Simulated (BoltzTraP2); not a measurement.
# WS₂: Seebeck coefficient across the gap

Tungstenite (WS₂) in the hexagonal space group P6₃/mmc, with a = 3.180 Å and c = 12.500 Å. Bands from the unnamed code with PBE and spin–orbit coupling, interpolated and summed by BoltzTraP2 with a constant relaxation time.

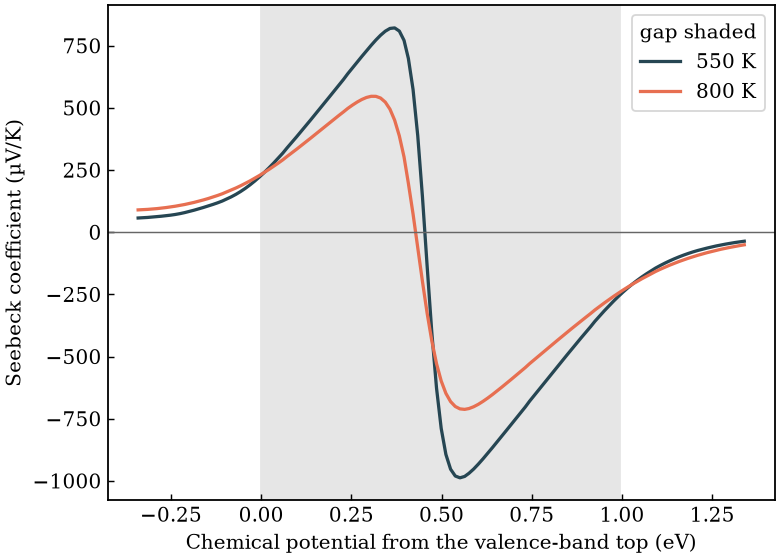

At 550 K S reaches 822 µV/K on the hole side of the gap and −988 µV/K on the electron side. It passes through zero at 0.45 eV, where the parts of holes and electrons cancel, close to the middle of the gap. The rule of Goldsmid and Sharp, E_g ≈ 2e|S|T at the largest |S|, gives 1.09 eV; the gap of these bands is 1.00 eV. PBE tends to make gaps too small, and the peaks with them.

Values given without a source come from calculations.

Measured cost of this study's runs, whether or not they are used above (PBE, spin-orbit, WS2, 6 atoms, dense mesh 18×18×4), all on 4 threads of AMD EPYC 9R45 (Zen 5), shared host:

| program | run | k-mesh | cutoff | wall time |
| --- | --- | --- | --- | --- |
| unnamed code | SCF, dense-mesh levels and bands, from a saved state | 12×12×4 | 420 eV | 37 s |
| BoltzTraP2 | BoltzTraP2 interpolation and integration | – | – | 3.5 s |

Each time is that of one step. Some steps read the files of earlier runs, which need not all be listed here.
